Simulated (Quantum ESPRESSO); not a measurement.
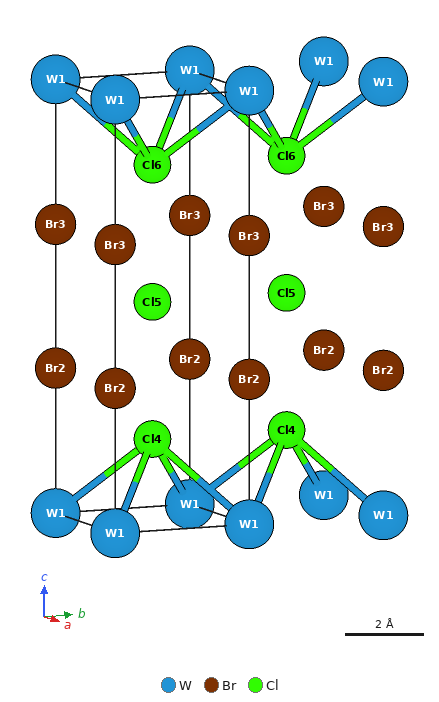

*The input geometry (ball-and-stick view of the cell of the calculation, repeated 1 × 2 × 1, seen slightly off an axis; atoms are numbered from 1 in the order of the input). An atom can appear more than once, as a periodic image.*

# Run report: WBr₂Cl₃, fields calculation (part 1 of 2)

WBr₂Cl₃ (P4/mmm, 6 atoms in the cell), computed with Kohn-Sham DFT of a periodic cell, PBEsol with D3, GBRV 1.5 LDA, no spin polarisation (Quantum ESPRESSO 7.5).

The structure was made by swapping elements on the sites of another compound; it need not be a known phase.

Input:
```
&CONTROL
  calculation = 'scf'
  prefix = 'pwscf'
  outdir = './tmp'
  pseudo_dir = './pseudo'
  tprnfor = .true.
  tstress = .true.
  disk_io = 'low'
/
&SYSTEM
  ibrav = 0
  nat = 6
  ntyp = 3
  ecutwfc = 45
  ecutrho = 360
  nbnd = 34
  input_dft = 'pbesol'
  occupations = 'tetrahedra_opt'
  vdw_corr = 'grimme-d3'
  dftd3_version = 3
/
&ELECTRONS
  conv_thr = 1.2d-09
  electron_maxstep = 120
  mixing_beta = 0.5
/
ATOMIC_SPECIES
W    183.8400 w_lda_v1.2.uspp.F.UPF
Br    79.9040 br_lda_v1.4.uspp.F.UPF
Cl    35.4500 cl_lda_v1.4.uspp.F.UPF
CELL_PARAMETERS angstrom
   3.7818672000    0.0000000000    0.0000000000
   0.0000000000    3.7818672000    0.0000000000
   0.0000000000    0.0000000000   11.3066795200
ATOMIC_POSITIONS angstrom
W      0.0000000000    0.0000000000    0.0000000000
Br     0.0000000000    0.0000000000    3.7794271167
Br     0.0000000000    0.0000000000    7.5272524033
Cl     1.8909336000    1.8909336000    2.0775458284
Cl     1.8909336000    1.8909336000    5.6533397600
Cl     1.8909336000    1.8909336000    9.2291336916
K_POINTS automatic
7 7 3 0 0 0
```

File pp_density.in:
```
&INPUTPP
  prefix = 'pwscf'
  outdir = './tmp'
  filplot = 'density.dat'
  plot_num = 0
/
&PLOT
  nfile = 1
  filepp(1) = 'density.dat'
  iflag = 3
  output_format = 6
  fileout = 'density.cube'
/
```

File pp_potential.in:
```
&INPUTPP
  prefix = 'pwscf'
  outdir = './tmp'
  filplot = 'potential.dat'
  plot_num = 11
/
&PLOT
  nfile = 1
  filepp(1) = 'potential.dat'
  iflag = 3
  output_format = 6
  fileout = 'potential.cube'
/
```

File pp_potential_ks.in:
```
&INPUTPP
  prefix = 'pwscf'
  outdir = './tmp'
  filplot = 'potential_ks.dat'
  plot_num = 1
/
&PLOT
  nfile = 1
  filepp(1) = 'potential_ks.dat'
  iflag = 3
  output_format = 6
  fileout = 'potential_ks.cube'
/
```

Run on 1 thread of Intel Xeon @ 2.50GHz (Skylake/Cascade Lake), 16 GiB of memory available, shared host.

Launched with:
```bash
OMP_NUM_THREADS=1 pw.x -in pw.in > pw.out
OMP_NUM_THREADS=1 pp.x -in pp_density.in > pp_density.out
OMP_NUM_THREADS=1 pp.x -in pp_potential.in > pp_potential.out
OMP_NUM_THREADS=1 pp.x -in pp_potential_ks.in > pp_potential_ks.out
```

The program's output:
```
This program is part of the open-source Quantum ESPRESSO suite
     for quantum simulation of materials; please cite
         "P. Giannozzi et al., J. Phys.:Condens. Matter 21 395502 (2009);
         "P. Giannozzi et al., J. Phys.:Condens. Matter 29 465901 (2017);
         "P. Giannozzi et al., J. Chem. Phys. 152 154105 (2020);
          URL
     in publications or presentations arising from this work. More details at

     Message from routine iosys:
     BEWARE:  force calculation with tetrahedra (not recommanded)
     Message from routine iosys:
     BEWARE: stress calculation with tetrahedra (not recommanded)

     IMPORTANT: XC functional enforced from input :
     Exchange-correlation= PBESOL
                           (   1   4  10   8   0   0   0)
     Any further DFT definition will be discarded
     Please, verify this is what you really want

     Message from routine setup:
     using ibrav=0 with symmetry is DISCOURAGED, use correct ibrav instead
     [opt_tetra]  Optimized tetrahedron method is used.

     G-vector sticks info
     --------------------
     sticks:   dense  smooth     PW     G-vecs:    dense   smooth      PW
     Sum        1465     733    221               125953    44463    7005

     Using Slab Decomposition

     bravais-lattice index     =            0
     lattice parameter (alat)  =       7.1467  a.u.
     unit-cell volume          =    1091.3002 (a.u.)^3
     number of atoms/cell      =            6
     number of atomic types    =            3
     number of electrons       =        49.00
     number of Kohn-Sham states=           34
     kinetic-energy cutoff     =      45.0000  Ry
     charge density cutoff     =     360.0000  Ry
     scf convergence threshold =      1.2E-09
     mixing beta               =       0.5000
     number of iterations used =            8  plain     mixing
     Exchange-correlation= PBESOL
                           (   1   4  10   8   0   0   0)

     celldm(1)=   7.146693  celldm(2)=   0.000000  celldm(3)=   0.000000
     celldm(4)=   0.000000  celldm(5)=   0.000000  celldm(6)=   0.000000

     crystal axes: (cart. coord. in units of alat)
               a(1) = (   1.000000   0.000000   0.000000 )
               a(2) = (   0.000000   1.000000   0.000000 )
               a(3) = (   0.000000   0.000000   2.989708 )

     reciprocal axes: (cart. coord. in units 2 pi/alat)
               b(1) = (  1.000000  0.000000  0.000000 )
               b(2) = (  0.000000  1.000000  0.000000 )
               b(3) = (  0.000000  0.000000  0.334481 )

     PseudoPot. # 1 for W  read from file:
     w_lda_v1.2.uspp.F.UPF
     Pseudo is Ultrasoft + core correction, Zval = 14.0
     Generated by new atomic code, or converted to UPF format
     Using radial grid of  923 points,  8 beta functions with:
                l(1) =   0
                l(2) =   0
                l(3) =   0
                l(4) =   1
                l(5) =   1
                l(6) =   2
                l(7) =   2
                l(8) =   3
     Q(r) pseudized with  6 coefficients,  rinner =    1.350   1.350   1.350
                                                       1.350   1.350   1.350
                                                       1.350

     PseudoPot. # 2 for Br read from file:
     br_lda_v1.4.uspp.F.UPF
     Pseudo is Ultrasoft + core correction, Zval =  7.0
     Generated by new atomic code, or converted to UPF format
     Using radial grid of  879 points,  6 beta functions with:
                l(1) =   0
                l(2) =   0
                l(3) =   1
                l(4) =   1
                l(5) =   2
                l(6) =   2
     Q(r) pseudized with  8 coefficients,  rinner =    1.100   1.100   1.100
                                                       1.100   1.100

     PseudoPot. # 3 for Cl read from file:
     cl_lda_v1.4.uspp.F.UPF
     Pseudo is Ultrasoft + core correction, Zval =  7.0
     Generated by new atomic code, or converted to UPF format
     Using radial grid of  909 points,  6 beta functions with:
                l(1) =   0
                l(2) =   0
                l(3) =   1
                l(4) =   1
                l(5) =   2
                l(6) =   2
     Q(r) pseudized with  8 coefficients,  rinner =    1.300   1.300   1.300
                                                       1.300   1.300

     atomic species   valence    mass     pseudopotential
     W                14.00   183.84000     W ( 1.00)
     Br                7.00    79.90400     Br( 1.00)
     Cl                7.00    35.45000     Cl( 1.00)

     16 Sym. Ops., with inversion, found

   Cartesian axes

     site n.     atom                  positions (alat units)
         1        W      tau(   1) = (   0.0000000   0.0000000   0.0000000  )
         2        Br     tau(   2) = (   0.0000000   0.0000000   0.9993548  )
         3        Br     tau(   3) = (   0.0000000   0.0000000   1.9903534  )
         4        Cl     tau(   4) = (   0.5000000   0.5000000   0.5493439  )
         5        Cl     tau(   5) = (   0.5000000   0.5000000   1.4948541  )
         6        Cl     tau(   6) = (   0.5000000   0.5000000   2.4403643  )

     --------------------------------------------
     DFT-D3 Dispersion Correction (3-body terms):
     --------------------------------------------
       Reference C6 values for interpolation:

         atom   Coordination number   C6
         Cl         0.000           184.69
         Cl         0.997           180.80
         Br         0.000           334.26
         Br         0.997           338.48
         W          0.000          1628.72
         W          1.929          1086.81
         W         10.915           796.19

       Values used:

         atom   Coordination number  R0_AB[au]  C6      C8
         W          1.539            3.766   1086.87 175073.01
         Br         1.385            3.181    338.47  21401.21
         Br         1.385            3.181    338.47  21401.21
         Cl         1.170            2.933    180.82   7544.26
         Cl         0.960            2.933    180.89   7547.46
         Cl         1.170            2.933    180.82   7544.26

         Molecular C6 ( Ry / a.u.^6 ) =     11967.43

     number of k points=    20 (tetrahedron method)
                       cart. coord. in units 2pi/alat
        k(    1) = (   0.0000000   0.0000000   0.0000000), wk =   0.0136054
        k(    2) = (   0.0000000   0.0000000   0.1114936), wk =   0.0272109
        k(    3) = (   0.0000000   0.1428571   0.0000000), wk =   0.0544218
        k(    4) = (   0.0000000   0.1428571   0.1114936), wk =   0.1088435
        k(    5) = (   0.0000000   0.2857143   0.0000000), wk =   0.0544218
        k(    6) = (   0.0000000   0.2857143   0.1114936), wk =   0.1088435
        k(    7) = (   0.0000000   0.4285714   0.0000000), wk =   0.0544218
        k(    8) = (   0.0000000   0.4285714   0.1114936), wk =   0.1088435
        k(    9) = (   0.1428571   0.1428571   0.0000000), wk =   0.0544218
        k(   10) = (   0.1428571   0.1428571   0.1114936), wk =   0.1088435
        k(   11) = (   0.1428571   0.2857143   0.0000000), wk =   0.1088435
        k(   12) = (   0.1428571   0.2857143   0.1114936), wk =   0.2176871
        k(   13) = (   0.1428571   0.4285714   0.0000000), wk =   0.1088435
        k(   14) = (   0.1428571   0.4285714   0.1114936), wk =   0.2176871
        k(   15) = (   0.2857143   0.2857143   0.0000000), wk =   0.0544218
        k(   16) = (   0.2857143   0.2857143   0.1114936), wk =   0.1088435
        k(   17) = (   0.2857143   0.4285714   0.0000000), wk =   0.1088435
        k(   18) = (   0.2857143   0.4285714   0.1114936), wk =   0.2176871
        k(   19) = (   0.4285714   0.4285714   0.0000000), wk =   0.0544218
        k(   20) = (   0.4285714   0.4285714   0.1114936), wk =   0.1088435

     Dense  grid:   125953 G-vectors     FFT dimensions: (  45,  45, 135)

     Smooth grid:    44463 G-vectors     FFT dimensions: (  32,  32,  96)

     Initial potential from superposition of free atoms

     starting charge      48.8997, renormalised to      49.0000

     negative rho (up, down):  1.053E-01 0.000E+00
     Starting wfcs are   33 randomized atomic wfcs +    1 random wfcs

     Self-consistent Calculation

     iteration #  1     ecut=    45.00 Ry     beta= 0.50
     Davidson diagonalization with overlap
     ethr =  1.00E-02,  avg # of iterations =  4.7

     negative rho (up, down):  1.060E-01 0.000E+00

     total energy              =    -347.41906772 Ry
     estimated scf accuracy    <       6.58739095 Ry

     iteration #  2     ecut=    45.00 Ry     beta= 0.50
     Davidson diagonalization with overlap
     ethr =  1.00E-02,  avg # of iterations =  4.7

     negative rho (up, down):  1.068E-01 0.000E+00

     total energy              =    -344.29528973 Ry
     estimated scf accuracy    <     251.08806224 Ry

     iteration #  3     ecut=    45.00 Ry     beta= 0.50
     Davidson diagonalization with overlap
     ethr =  1.00E-02,  avg # of iterations =  5.7

     negative rho (up, down):  1.077E-01 0.000E+00

     total energy              =    -351.64370001 Ry
     estimated scf accuracy    <      26.11625087 Ry

     iteration #  4     ecut=    45.00 Ry     beta= 0.50
     Davidson diagonalization with overlap
     ethr =  1.00E-02,  avg # of iterations =  1.0

     negative rho (up, down):  1.079E-01 0.000E+00

     total energy              =    -351.67530871 Ry
     estimated scf accuracy    <      10.52338145 Ry

     iteration #  5     ecut=    45.00 Ry     beta= 0.50
     Davidson diagonalization with overlap
     ethr =  1.00E-02,  avg # of iterations =  1.2

     negative rho (up, down):  1.079E-01 0.000E+00

     total energy              =    -351.91051163 Ry
     estimated scf accuracy    <       0.58473064 Ry

     iteration #  6     ecut=    45.00 Ry     beta= 0.50
     Davidson diagonalization with overlap
     ethr =  1.19E-03,  avg # of iterations =  1.5

     negative rho (up, down):  1.083E-01 0.000E+00

     total energy              =    -351.93274903 Ry
     estimated scf accuracy    <       0.34954569 Ry

     iteration #  7     ecut=    45.00 Ry     beta= 0.50
     Davidson diagonalization with overlap
     ethr =  7.13E-04,  avg # of iterations =  1.1

     negative rho (up, down):  1.089E-01 0.000E+00

     total energy              =    -351.88380734 Ry
     estimated scf accuracy    <       0.96592474 Ry

     iteration #  8     ecut=    45.00 Ry     beta= 0.50
     Davidson diagonalization with overlap
     ethr =  7.13E-04,  avg # of iterations =  1.0

     negative rho (up, down):  1.090E-01 0.000E+00

     total energy              =    -351.91748870 Ry
     estimated scf accuracy    <       1.07373901 Ry

     iteration #  9     ecut=    45.00 Ry     beta= 0.50
     Davidson diagonalization with overlap
     ethr =  7.13E-04,  avg # of iterations =  1.0

     negative rho (up, down):  1.090E-01 0.000E+00

     total energy              =    -351.92140411 Ry
     estimated scf accuracy    <       0.21016240 Ry

     iteration # 10     ecut=    45.00 Ry     beta= 0.50
     Davidson diagonalization with overlap
     ethr =  4.29E-04,  avg # of iterations =  1.0

     negative rho (up, down):  1.091E-01 0.000E+00

     total energy              =    -351.91518117 Ry
     estimated scf accuracy    <       0.25202174 Ry

     iteration # 11     ecut=    45.00 Ry     beta= 0.50
     Davidson diagonalization with overlap
     ethr =  4.29E-04,  avg # of iterations =  1.0

     negative rho (up, down):  1.092E-01 0.000E+00

     total energy              =    -351.91849090 Ry
     estimated scf accuracy    <       0.00494385 Ry

     iteration # 12     ecut=    45.00 Ry     beta= 0.50
     Davidson diagonalization with overlap
     ethr =  1.01E-05,  avg # of iterations =  4.8

     negative rho (up, down):  1.092E-01 0.000E+00

     total energy              =    -351.91857683 Ry
     estimated scf accuracy    <       0.00045395 Ry

     iteration # 13     ecut=    45.00 Ry     beta= 0.50
     Davidson diagonalization with overlap
     ethr =  9.26E-07,  avg # of iterations =  3.6

     negative rho (up, down):  1.091E-01 0.000E+00

     total energy              =    -351.91854730 Ry
     estimated scf accuracy    <       0.00045109 Ry

     iteration # 14     ecut=    45.00 Ry     beta= 0.50
     Davidson diagonalization with overlap
     ethr =  9.21E-07,  avg # of iterations =  1.0

     negative rho (up, down):  1.091E-01 0.000E+00

     total energy              =    -351.91856799 Ry
     estimated scf accuracy    <       0.00031863 Ry

     iteration # 15     ecut=    45.00 Ry     beta= 0.50
     Davidson diagonalization with overlap
     ethr =  6.50E-07,  avg # of iterations =  1.0

     negative rho (up, down):  1.091E-01 0.000E+00

     total energy              =    -351.91856660 Ry
     estimated scf accuracy    <       0.00012187 Ry

     iteration # 16     ecut=    45.00 Ry     beta= 0.50
     Davidson diagonalization with overlap
     ethr =  2.49E-07,  avg # of iterations =  1.0

     negative rho (up, down):  1.091E-01 0.000E+00

     total energy              =    -351.91856769 Ry
     estimated scf accuracy    <       0.00000330 Ry

     iteration # 17     ecut=    45.00 Ry     beta= 0.50
     Davidson diagonalization with overlap
     ethr =  6.73E-09,  avg # of iterations =  3.1

     negative rho (up, down):  1.090E-01 0.000E+00

     total energy              =    -351.91856784 Ry
     estimated scf accuracy    <       0.00000909 Ry

     iteration # 18     ecut=    45.00 Ry     beta= 0.50
     Davidson diagonalization with overlap
     ethr =  6.73E-09,  avg # of iterations =  1.0

     negative rho (up, down):  1.090E-01 0.000E+00

     total energy              =    -351.91856783 Ry
     estimated scf accuracy    <       0.00000297 Ry

     iteration # 19     ecut=    45.00 Ry     beta= 0.50
     Davidson diagonalization with overlap
     ethr =  6.05E-09,  avg # of iterations =  1.0

     negative rho (up, down):  1.090E-01 0.000E+00

     total energy              =    -351.91856782 Ry
     estimated scf accuracy    <       0.00000090 Ry

     iteration # 20     ecut=    45.00 Ry     beta= 0.50
     Davidson diagonalization with overlap
     ethr =  1.84E-09,  avg # of iterations =  1.0

     negative rho (up, down):  1.090E-01 0.000E+00

     total energy              =    -351.91856783 Ry
     estimated scf accuracy    <       0.00000004 Ry

     iteration # 21     ecut=    45.00 Ry     beta= 0.50
     Davidson diagonalization with overlap
     ethr =  7.42E-11,  avg # of iterations =  3.5

     negative rho (up, down):  1.090E-01 0.000E+00

     total energy              =    -351.91856784 Ry
     estimated scf accuracy    <          4.5E-09 Ry

     iteration # 22     ecut=    45.00 Ry     beta= 0.50
     Davidson diagonalization with overlap
     ethr =  9.21E-12,  avg # of iterations =  1.4

     negative rho (up, down):  1.090E-01 0.000E+00
```

Time and hardware: the Quantum ESPRESSO run behind this (6 atoms in its input) took 5.2 min of wall time on one thread of Intel Xeon Platinum 8259CL (Skylake/Cascade Lake). The machine was shared, so the time is rough.
